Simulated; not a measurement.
# CuCl (triplet): PBE, r2SCAN, PBE0, B3LYP, BHLYP, wB97M-V over vertical spin and charge gaps, def2-SVP

Aim: run CuCl (triplet) with these functionals over vertical spin and charge gaps, and hold them against the top wave-function level at the same points.

The runs use an electronic-structure code, Gaussian basis; def2-SVP, all electrons in the functionals.

The runs, in order: PBE, r2SCAN, PBE0, B3LYP, BHLYP, wB97M-V, at charge 0, triplet; charge 0, singlet; charge 0, quintet; charge 1, doublet; charge 1, quartet (not every functional at every point).

21 further runs of the same task are left out: 2 for a known fault of the program, 7 that didn't finish, 12 set aside as unsound or not needed.

## (1) What is computed

The geometry is a PBE0/def2-TZVP stationary point (not a proven minimum).

2 atoms, charge 0, spin multiplicity 3.

Atoms are counted from 1 here; the program's logs count them from 0.

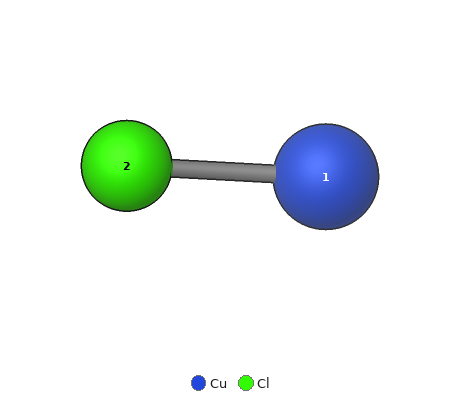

The structure; copper blue, chlorine green; atoms are numbered from 1 in the order of the file.

Coordinates:

```xyz
2

Cu    0.0000    0.0000    0.0000
Cl    0.0000    0.0000    2.1406
```

No dispersion term is added; wB97M-V holds VV10 nonlocal correlation. B3LYP takes the VWN-RPA correlation.

The geometry shown and the zero of energy belong to the point charge 0, triplet. The yardstick, UCCSD(T), and other wave-function levels (R restricted, U unrestricted, valence and pair active spaces) come from earlier runs.

## (2) PBE, charge 0, triplet

The input, in.yaml:

```yaml
crystal:
  periodic: [false, false, false]
  atoms:
    - {symbol: Cu, position_ang: [0.000000, 0.000000, 0.000000]}
    - {symbol: Cl, position_ang: [0.000000, 0.000000, 2.140600]}
basis:
  gaussian: {orbitals: def2-SVP}
magnetization: {spin_polarized: true, initial_magnetization: 2}
hamiltonian: {xc: {name: PBE}}
output: {orbitals: {seedname: orbitals}}
```

Started as:

```console
$ dft run in.yaml --threads 1 --pin off --events-out ev --progress --plain --max-ram 2393MiB
```

Log:

```text
Functional definition: PBE
  name "PBE"
  cite "Perdew, Burke & Ernzerhof, Phys. Rev. Lett. 77, 3865 (1996) doi:10.1103/PhysRevLett.77.3865"
  parent pbe
  parameter kappa = 0.804
  parameter beta = 0.06672455060314922
  exchange = pbe_x(kappa = kappa, mu = beta*pi^2/3)
  correlation = pbe_c(beta = beta)
579 factors; their error is unknown
mean field evaluation 1: about -57137.7143 eV, gradient 2.2e1 eV
mean field evaluation 2: about -57096.6878 eV, gradient 1.1e2 eV
mean field evaluation 4: about -57138.1114 eV, gradient 1.6e1 eV
mean field evaluation 8: about -57139.5130 eV, gradient 5.5e0 eV
mean field evaluation 16: about -57139.5578 eV, gradient 2.0e-5 eV
mean field evaluation 32: about -57138.0076 eV, gradient 1.2e0 eV
mean field evaluation 64: about -57139.5578 eV, gradient 5.5e-6 eV
mean field evaluation 96: about -57137.8989 eV, gradient 8.7e0 eV
mean field evaluation 128: about -57139.5578 eV, gradient 1.3e-6 eV
mean field -57139.55783936 eV, -2099.8400200132 hartree, gradient 1.3e-6 eV, S^2 2.001317; 13 other end points of the search recorded, 0 dependent functions left out
reference -57139.55788697 eV, -2099.8400217627 hartree; 24, 22 occupied and 25, 27 virtual orbitals, 579 factors
Total energy: -57139.55788697 eV, -2099.8400217627 hartree
```

It took 15 s on 1 thread of Arm Neoverse V1, shared host.

From the report: ⟨S²⟩ of the determinant 2.001 (pure triplet: 2.00).

## (3) PBE, charge 0, singlet

in.yaml: that of step 2 with these lines changed.

```diff
@@ -7,3 +7,2 @@
   gaussian: {orbitals: def2-SVP}
-magnetization: {spin_polarized: true, initial_magnetization: 2}
 hamiltonian: {xc: {name: PBE}}
```

The command is unchanged.

Log:

```text
Functional definition: PBE
  name "PBE"
  cite "Perdew, Burke & Ernzerhof, Phys. Rev. Lett. 77, 3865 (1996) doi:10.1103/PhysRevLett.77.3865"
  parent pbe
  parameter kappa = 0.804
  parameter beta = 0.06672455060314922
  exchange = pbe_x(kappa = kappa, mu = beta*pi^2/3)
  correlation = pbe_c(beta = beta)
579 factors; their error is unknown
mean field evaluation 1: about -57138.8890 eV, gradient 4.1e1 eV
mean field evaluation 2: about -57072.8157 eV, gradient 2.1e2 eV
mean field evaluation 4: about -57141.4141 eV, gradient 9.2e0 eV
mean field evaluation 8: about -57141.6600 eV, gradient 1.4e-1 eV
mean field evaluation 16: about -57141.6601 eV, gradient 4.9e-6 eV
mean field -57141.66008286 eV, -2099.9172760369 hartree, gradient 4.9e-6 eV, S^2 0.000000; 0 other end points of the search recorded, 0 dependent functions left out
reference -57141.66013269 eV, -2099.9172778679 hartree; 23, 23 occupied and 26, 26 virtual orbitals, 579 factors
Total energy: -57141.66013269 eV, -2099.9172778679 hartree
```

It took 0.85 s on 1 thread of Arm Neoverse V1, shared host.

From charge 0, triplet: -48.5 kcal/mol.

## (4) PBE, charge 0, quintet

in.yaml: that of step 3 with these lines changed.

```diff
@@ -7,2 +7,3 @@
   gaussian: {orbitals: def2-SVP}
+magnetization: {spin_polarized: true, initial_magnetization: 4}
 hamiltonian: {xc: {name: PBE}}
```

The command is unchanged.

Log, shortened:

```text
Functional definition: PBE
  name "PBE"
  cite "Perdew, Burke & Ernzerhof, Phys. Rev. Lett. 77, 3865 (1996) doi:10.1103/PhysRevLett.77.3865"
  parent pbe
[...]
579 factors; their error is unknown
[...]
mean field -57131.60266362 eV, -2099.5476726968 hartree, gradient 6.6e-7 eV, S^2 6.001224; 19 other end points of the search recorded, 0 dependent functions left out
reference -57131.60270894 eV, -2099.5476743624 hartree; 25, 21 occupied and 24, 28 virtual orbitals, 579 factors
Total energy: -57131.60270894 eV, -2099.5476743624 hartree
```

Run time: 48 s. Hardware: 1 thread of Arm Neoverse V1, shared host.

From the report: ⟨S²⟩ of the determinant 6.001 (pure quintet: 6.00).

From charge 0, triplet: +183.5 kcal/mol.

## (5) PBE, charge 1, doublet

in.yaml: that of step 4 with these lines changed.

```diff
@@ -7,3 +7,4 @@
   gaussian: {orbitals: def2-SVP}
-magnetization: {spin_polarized: true, initial_magnetization: 4}
+total_charge: 1
+magnetization: {spin_polarized: true, initial_magnetization: 1}
 hamiltonian: {xc: {name: PBE}}
```

The command is unchanged.

Log, shortened:

```text
Functional definition: PBE
  name "PBE"
  cite "Perdew, Burke & Ernzerhof, Phys. Rev. Lett. 77, 3865 (1996) doi:10.1103/PhysRevLett.77.3865"
  parent pbe
[...]
579 factors; their error is unknown
[...]
mean field -57132.26597844 eV, -2099.5720490667 hartree, gradient 1.2e-5 eV, S^2 0.751578; 12 other end points of the search recorded, 0 dependent functions left out
reference -57132.26606598 eV, -2099.5720522841 hartree; 23, 22 occupied and 26, 27 virtual orbitals, 579 factors
Total energy: -57132.26606598 eV, -2099.5720522841 hartree
```

It took 12 s on 1 thread of Arm Neoverse V1, shared host.

From the report: ⟨S²⟩ of the determinant 0.752 (pure doublet: 0.75).

From charge 0, triplet: +168.2 kcal/mol.

## (6) PBE, charge 1, quartet

in.yaml: that of step 5 with these lines changed.

```diff
@@ -8,3 +8,3 @@
 total_charge: 1
-magnetization: {spin_polarized: true, initial_magnetization: 1}
+magnetization: {spin_polarized: true, initial_magnetization: 3}
 hamiltonian: {xc: {name: PBE}}
```

Same command.

Log, shortened:

```text
Functional definition: PBE
  name "PBE"
  cite "Perdew, Burke & Ernzerhof, Phys. Rev. Lett. 77, 3865 (1996) doi:10.1103/PhysRevLett.77.3865"
  parent pbe
[...]
579 factors; their error is unknown
[...]
mean field -57128.19874950 eV, -2099.4225811601 hartree, gradient 5.4e-6 eV, S^2 3.751784; 8 other end points of the search recorded, 0 dependent functions left out
reference -57128.19882293 eV, -2099.4225838586 hartree; 24, 21 occupied and 25, 28 virtual orbitals, 579 factors
Total energy: -57128.19882293 eV, -2099.4225838586 hartree
```

Run time: 17 s. Hardware: 1 thread of Arm Neoverse V1, shared host.

From the report: ⟨S²⟩ of the determinant 3.752 (pure quartet: 3.75).

From charge 0, triplet: +261.9 kcal/mol.

## (7) r2SCAN, charge 0, triplet

The input, in.yaml:

```yaml
crystal:
  periodic: [false, false, false]
  atoms:
    - {symbol: Cu, position_ang: [0.000000, 0.000000, 0.000000]}
    - {symbol: Cl, position_ang: [0.000000, 0.000000, 2.140600]}
basis:
  gaussian: {orbitals: def2-SVP}
magnetization: {spin_polarized: true, initial_magnetization: 2}
hamiltonian: {xc: {name: r2SCAN}}
output: {forces: true}
```

The command is unchanged.

Log, shortened:

```text
Functional definition: r2SCAN
  name "r2SCAN"
  cite "Furness, Kaplan, Ning, Perdew & Sun, J. Phys. Chem. Lett. 11, 8208 (2020) doi:10.1021/acs.jpclett.0c02405"
  cite "Furness, Kaplan, Ning, Perdew & Sun, J. Phys. Chem. Lett. 11, 9248 (2020) doi:10.1021/acs.jpclett.0c03077"
  parent r2scan
[...]
579 factors; their error is unknown
[...]
mean field -57150.47551875 eV, -2100.2412373304 hartree, gradient 4.2e-7 eV, S^2 2.002607; 17 other end points of the search recorded, 0 dependent functions left out
[...]
reference -57150.47554535 eV, -2100.2412383078 hartree; 24, 22 occupied and 25, 27 virtual orbitals, 579 factors
Total energy: -57150.47554535 eV, -2100.2412383078 hartree
Atom 0 at     0.000000     0.000000     0.000000 Å, force    -0.000000    -0.000000    -0.375947 eV/Å
Atom 1 at     0.000000     0.000000     2.140600 Å, force     0.000000     0.000000     0.375947 eV/Å
Dipole moment:    -0.006272     0.000000    -0.266916 e Å
```

Wall time 41 s (1 thread of Arm Neoverse V1, shared host).

From the report: ⟨S²⟩ of the determinant 2.003 (pure triplet: 2.00).

## (8) r2SCAN, charge 0, singlet

in.yaml: that of step 7 with these lines changed.

```diff
@@ -7,3 +7,2 @@
   gaussian: {orbitals: def2-SVP}
-magnetization: {spin_polarized: true, initial_magnetization: 2}
 hamiltonian: {xc: {name: r2SCAN}}
```

Launched as before.

Log, shortened:

```text
Functional definition: r2SCAN
  name "r2SCAN"
  cite "Furness, Kaplan, Ning, Perdew & Sun, J. Phys. Chem. Lett. 11, 8208 (2020) doi:10.1021/acs.jpclett.0c02405"
  cite "Furness, Kaplan, Ning, Perdew & Sun, J. Phys. Chem. Lett. 11, 9248 (2020) doi:10.1021/acs.jpclett.0c03077"
  parent r2scan
[...]
579 factors; their error is unknown
[...]
mean field -57152.46370442 eV, -2100.3143018063 hartree, gradient 3.7e-5 eV, S^2 0.000000; 0 other end points of the search recorded, 0 dependent functions left out
[...]
reference -57152.46372567 eV, -2100.3143025871 hartree; 23, 23 occupied and 26, 26 virtual orbitals, 579 factors
Total energy: -57152.46372567 eV, -2100.3143025871 hartree
Atom 0 at     0.000000     0.000000     0.000000 Å, force     0.000000     0.000000     0.946582 eV/Å
Atom 1 at     0.000000     0.000000     2.140600 Å, force    -0.000000    -0.000000    -0.946582 eV/Å
Dipole moment:     0.000000     0.000000    -1.106514 e Å
```

It took 2.5 s on 1 thread of Arm Neoverse V1, shared host.

From charge 0, triplet: -45.8 kcal/mol.

## (9) r2SCAN, charge 0, quintet

in.yaml: that of step 8 with these lines changed.

```diff
@@ -7,3 +7,3 @@
   gaussian: {orbitals: def2-SVP}
+magnetization: {spin_polarized: true, initial_magnetization: 4}
 hamiltonian: {xc: {name: r2SCAN}}
-output: {forces: true}
```

Same command.

Log, shortened:

```text
Functional definition: r2SCAN
  name "r2SCAN"
  cite "Furness, Kaplan, Ning, Perdew & Sun, J. Phys. Chem. Lett. 11, 8208 (2020) doi:10.1021/acs.jpclett.0c02405"
  cite "Furness, Kaplan, Ning, Perdew & Sun, J. Phys. Chem. Lett. 11, 9248 (2020) doi:10.1021/acs.jpclett.0c03077"
  parent r2scan
[...]
579 factors; their error is unknown
[...]
mean field -57142.74296080 eV, -2099.9570710670 hartree, gradient 8.1e-7 eV, S^2 6.003445; 10 other end points of the search recorded, 0 dependent functions left out
reference -57142.74298569 eV, -2099.9570719817 hartree; 25, 21 occupied and 24, 28 virtual orbitals, 579 factors
Total energy: -57142.74298569 eV, -2099.9570719817 hartree
```

Wall time 83 s (1 thread of Arm Neoverse V1, shared host).

From the report: ⟨S²⟩ of the determinant 6.003 (pure quintet: 6.00).

From charge 0, triplet: +178.3 kcal/mol.

## (10) r2SCAN, charge 1, doublet

in.yaml: that of step 9 with these lines changed.

```diff
@@ -7,3 +7,5 @@
   gaussian: {orbitals: def2-SVP}
-magnetization: {spin_polarized: true, initial_magnetization: 4}
+total_charge: 1
+magnetization: {spin_polarized: true, initial_magnetization: 1}
 hamiltonian: {xc: {name: r2SCAN}}
+output: {forces: true}
```

The command is unchanged.

Log, shortened:

```text
Functional definition: r2SCAN
  name "r2SCAN"
  cite "Furness, Kaplan, Ning, Perdew & Sun, J. Phys. Chem. Lett. 11, 8208 (2020) doi:10.1021/acs.jpclett.0c02405"
  cite "Furness, Kaplan, Ning, Perdew & Sun, J. Phys. Chem. Lett. 11, 9248 (2020) doi:10.1021/acs.jpclett.0c03077"
  parent r2scan
[...]
579 factors; their error is unknown
[...]
mean field -57143.01968947 eV, -2099.9672406581 hartree, gradient 1.2e-5 eV, S^2 0.753120; 13 other end points of the search recorded, 0 dependent functions left out
[...]
reference -57143.01974095 eV, -2099.9672425499 hartree; 23, 22 occupied and 26, 27 virtual orbitals, 579 factors
Total energy: -57143.01974095 eV, -2099.9672425499 hartree
Atom 0 at     0.000000     0.000000     0.000000 Å, force    -0.000000    -0.000000     0.393763 eV/Å
Atom 1 at     0.000000     0.000000     2.140600 Å, force     0.000000    -0.000000    -0.393763 eV/Å
Dipole moment:     0.000000     0.000000    -0.789111 e Å
```

Wall time 24 s (1 thread of Arm Neoverse V1, shared host).

From the report: ⟨S²⟩ of the determinant 0.753 (pure doublet: 0.75).

From charge 0, triplet: +171.9 kcal/mol.

## (11) r2SCAN, charge 1, quartet

in.yaml: that of step 10 with these lines changed.

```diff
@@ -8,3 +8,3 @@
 total_charge: 1
-magnetization: {spin_polarized: true, initial_magnetization: 1}
+magnetization: {spin_polarized: true, initial_magnetization: 3}
 hamiltonian: {xc: {name: r2SCAN}}
```

Same command.

Log, shortened:

```text
Functional definition: r2SCAN
  name "r2SCAN"
  cite "Furness, Kaplan, Ning, Perdew & Sun, J. Phys. Chem. Lett. 11, 8208 (2020) doi:10.1021/acs.jpclett.0c02405"
  cite "Furness, Kaplan, Ning, Perdew & Sun, J. Phys. Chem. Lett. 11, 9248 (2020) doi:10.1021/acs.jpclett.0c03077"
  parent r2scan
[...]
579 factors; their error is unknown
[...]
mean field -57138.96419616 eV, -2099.8182040280 hartree, gradient 3.0e-7 eV, S^2 3.754193; 15 other end points of the search recorded, 0 dependent functions left out
[...]
reference -57138.96424628 eV, -2099.8182058696 hartree; 24, 21 occupied and 25, 28 virtual orbitals, 579 factors
Total energy: -57138.96424628 eV, -2099.8182058696 hartree
Atom 0 at     0.000000     0.000000     0.000000 Å, force    -0.000000    -0.000000    -2.175362 eV/Å
Atom 1 at     0.000000     0.000000     2.140600 Å, force     0.000000     0.000000     2.175362 eV/Å
Dipole moment:     0.000000     0.000000     0.232280 e Å
```

Wall time 66 s (1 thread of Arm Neoverse V1, shared host).

From the report: ⟨S²⟩ of the determinant 3.754 (pure quartet: 3.75).

From charge 0, triplet: +265.5 kcal/mol.

## (12) PBE0, charge 0, triplet

The input, in.yaml:

```yaml
crystal:
  periodic: [false, false, false]
  atoms:
    - {symbol: Cu, position_ang: [0.000000, 0.000000, 0.000000]}
    - {symbol: Cl, position_ang: [0.000000, 0.000000, 2.140600]}
basis:
  gaussian: {orbitals: def2-SVP}
magnetization: {spin_polarized: true, initial_magnetization: 2}
hamiltonian: {xc: {name: PBE0}}
output: {forces: true, orbitals: {seedname: orbitals}}
```

The command is unchanged.

Log, shortened:

```text
Functional definition: PBE0
  name "PBE0"
  cite "Adamo & Barone, J. Chem. Phys. 110, 6158 (1999) doi:10.1063/1.478522"
  cite "Perdew, Burke & Ernzerhof, Phys. Rev. Lett. 77, 3865 (1996) doi:10.1103/PhysRevLett.77.3865"
  parent pbe
[...]
508 factors; integrals over basis functions are off by at most 9.7e-4 eV
[...]
mean field -57140.72079188 eV, -2099.8827577299 hartree, gradient 2.3e-9 eV, S^2 2.002619; 3 other end points of the search recorded, 0 dependent functions left out
[...]
reference -57140.72082676 eV, -2099.8827590116 hartree; 24, 22 occupied and 25, 27 virtual orbitals, 508 factors
Total energy: -57140.72082676 eV, -2099.8827590116 hartree
Atom 0 at     0.000000     0.000000     0.000000 Å, force     0.000000     0.000000    -0.288463 eV/Å
Atom 1 at     0.000000     0.000000     2.140600 Å, force    -0.000000     0.000000     0.288463 eV/Å
Dipole moment:     0.000000     0.000000    -0.451546 e Å
```

It took 18 s on 1 thread of Arm Neoverse V1, shared host.

From the report: ⟨S²⟩ of the determinant 2.003 (pure triplet: 2.00).

## (13) PBE0, charge 0, singlet

in.yaml: that of step 12 with these lines changed.

```diff
@@ -7,3 +7,2 @@
   gaussian: {orbitals: def2-SVP}
-magnetization: {spin_polarized: true, initial_magnetization: 2}
 hamiltonian: {xc: {name: PBE0}}
```

The command is unchanged.

Log, shortened:

```text
Functional definition: PBE0
  name "PBE0"
  cite "Adamo & Barone, J. Chem. Phys. 110, 6158 (1999) doi:10.1063/1.478522"
  cite "Perdew, Burke & Ernzerhof, Phys. Rev. Lett. 77, 3865 (1996) doi:10.1103/PhysRevLett.77.3865"
  parent pbe
[...]
508 factors; integrals over basis functions are off by at most 9.7e-4 eV
[...]
mean field -57142.97929628 eV, -2099.9657562357 hartree, gradient 5.8e-6 eV, S^2 0.000000; 0 other end points of the search recorded, 0 dependent functions left out
[...]
reference -57142.97933755 eV, -2099.9657577523 hartree; 23, 23 occupied and 26, 26 virtual orbitals, 508 factors
Total energy: -57142.97933755 eV, -2099.9657577523 hartree
Atom 0 at     0.000000     0.000000     0.000000 Å, force    -0.000000    -0.000000     0.699415 eV/Å
Atom 1 at     0.000000     0.000000     2.140600 Å, force    -0.000000     0.000000    -0.699415 eV/Å
Dipole moment:     0.000000     0.000000    -1.150530 e Å
```

Run time: 1.4 s. Hardware: 1 thread of Arm Neoverse V1, shared host.

From charge 0, triplet: -52.1 kcal/mol.

## (14) PBE0, charge 0, quintet

in.yaml: that of step 13 with these lines changed.

```diff
@@ -7,3 +7,4 @@
   gaussian: {orbitals: def2-SVP}
+magnetization: {spin_polarized: true, initial_magnetization: 4}
 hamiltonian: {xc: {name: PBE0}}
-output: {forces: true, orbitals: {seedname: orbitals}}
+output: {orbitals: {seedname: orbitals}}
```

Same command.

Log, shortened:

```text
Functional definition: PBE0
  name "PBE0"
  cite "Adamo & Barone, J. Chem. Phys. 110, 6158 (1999) doi:10.1063/1.478522"
  cite "Perdew, Burke & Ernzerhof, Phys. Rev. Lett. 77, 3865 (1996) doi:10.1103/PhysRevLett.77.3865"
  parent pbe
[...]
510 factors; integrals over basis functions are off by at most 9.7e-4 eV
[...]
mean field -57132.99757678 eV, -2099.5989348098 hartree, gradient 8.1e-6 eV, S^2 6.002930; 7 other end points of the search recorded, 0 dependent functions left out
reference -57132.99761065 eV, -2099.5989360547 hartree; 25, 21 occupied and 24, 28 virtual orbitals, 510 factors
Total energy: -57132.99761065 eV, -2099.5989360547 hartree
```

Run time: 31 s. Hardware: 1 thread of Arm Neoverse V1, shared host.

From the report: ⟨S²⟩ of the determinant 6.003 (pure quintet: 6.00).

From charge 0, triplet: +178.1 kcal/mol.

Orbitals, density, ELF and potential are computed afterwards from the orbital file.

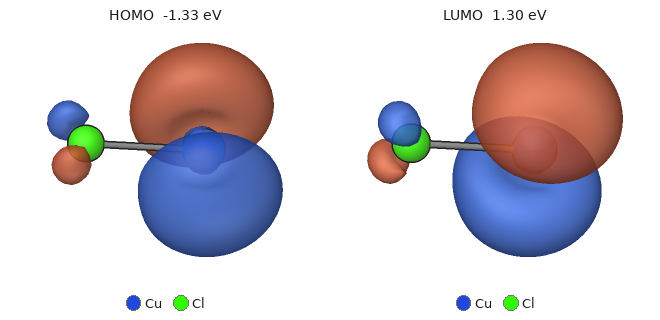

PBE0/def2-SVP orbitals (alpha spin) near the gap, drawn at the value that encloses 70 % of each; the two colours are the two signs.

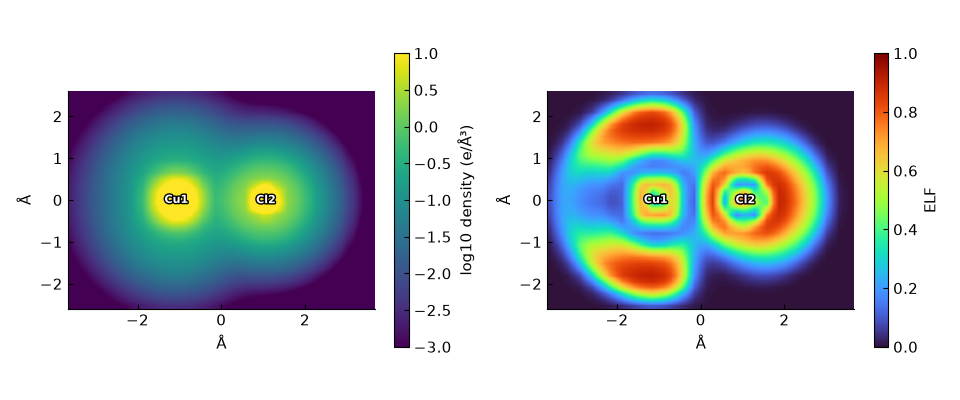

Density (left) and ELF (right) in a plane through or near 2 of the atoms.

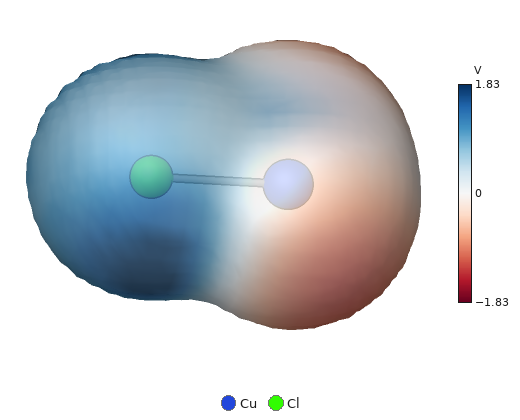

The potential that a unit positive charge feels on the 0.002 e/bohr³ surface, from -1.19 V near Cu1 to 1.83 V near Cl2.

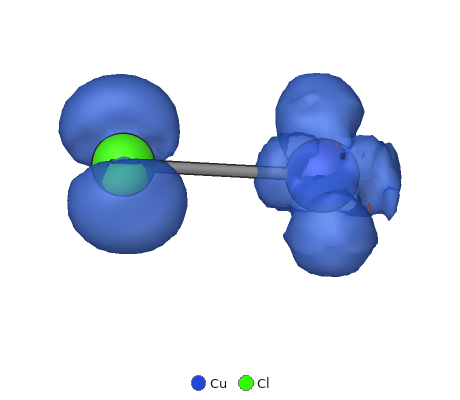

Spin density at ±0.2 e/Å³ (alpha excess blue, beta excess red).

## (15) PBE0, charge 1, doublet

The input, in.yaml:

```yaml
crystal:
  periodic: [false, false, false]
  atoms:
    - {symbol: Cu, position_ang: [0.000000, 0.000000, 0.000000]}
    - {symbol: Cl, position_ang: [0.000000, 0.000000, 2.140600]}
basis:
  gaussian: {orbitals: def2-SVP}
total_charge: 1
magnetization: {spin_polarized: true, initial_magnetization: 1}
hamiltonian: {xc: {name: PBE0}}
output: {forces: true, orbitals: {seedname: orbitals}}
```

Launched as before.

Log, shortened:

```text
Functional definition: PBE0
  name "PBE0"
  cite "Adamo & Barone, J. Chem. Phys. 110, 6158 (1999) doi:10.1063/1.478522"
  cite "Perdew, Burke & Ernzerhof, Phys. Rev. Lett. 77, 3865 (1996) doi:10.1103/PhysRevLett.77.3865"
  parent pbe
[...]
506 factors; integrals over basis functions are off by at most 1.2e-3 eV
[...]
mean field -57133.38138910 eV, -2099.6130396526 hartree, gradient 1.0e-5 eV, S^2 0.753889; 2 other end points of the search recorded, 0 dependent functions left out
[...]
reference -57133.38145837 eV, -2099.6130421984 hartree; 23, 22 occupied and 26, 27 virtual orbitals, 506 factors
Total energy: -57133.38145837 eV, -2099.6130421984 hartree
Atom 0 at     0.000000     0.000000     0.000000 Å, force    -0.000000    -0.000000     0.164679 eV/Å
Atom 1 at     0.000000     0.000000     2.140600 Å, force    -0.000000    -0.000000    -0.164679 eV/Å
Dipole moment:     0.000000     0.000000    -0.712005 e Å
```

Run time: 3.8 s. Hardware: 1 thread of Arm Neoverse V1, shared host.

From the report: ⟨S²⟩ of the determinant 0.754 (pure doublet: 0.75).

From charge 0, triplet: +169.2 kcal/mol.

## (16) PBE0, charge 1, quartet

in.yaml: that of step 15 with these lines changed.

```diff
@@ -8,3 +8,3 @@
 total_charge: 1
-magnetization: {spin_polarized: true, initial_magnetization: 1}
+magnetization: {spin_polarized: true, initial_magnetization: 3}
 hamiltonian: {xc: {name: PBE0}}
```

The command is unchanged.

Log, shortened:

```text
Functional definition: PBE0
  name "PBE0"
  cite "Adamo & Barone, J. Chem. Phys. 110, 6158 (1999) doi:10.1063/1.478522"
  cite "Perdew, Burke & Ernzerhof, Phys. Rev. Lett. 77, 3865 (1996) doi:10.1103/PhysRevLett.77.3865"
  parent pbe
[...]
506 factors; integrals over basis functions are off by at most 1.2e-3 eV
[...]
mean field -57129.38035280 eV, -2099.4660042804 hartree, gradient 1.5e-5 eV, S^2 3.753423; 7 other end points of the search recorded, 0 dependent functions left out
[...]
reference -57129.38040760 eV, -2099.4660062943 hartree; 24, 21 occupied and 25, 28 virtual orbitals, 506 factors
Total energy: -57129.38040760 eV, -2099.4660062943 hartree
Atom 0 at     0.000000     0.000000     0.000000 Å, force     0.000000    -0.000000    -2.763220 eV/Å
Atom 1 at     0.000000     0.000000     2.140600 Å, force     0.000000    -0.000000     2.763220 eV/Å
Dipole moment:     0.000000     0.000000     0.185416 e Å
```

Run time: 14 s. Hardware: 1 thread of Arm Neoverse V1, shared host.

From the report: ⟨S²⟩ of the determinant 3.753 (pure quartet: 3.75).

From charge 0, triplet: +261.5 kcal/mol.

(Continued in part 2 of 2.)
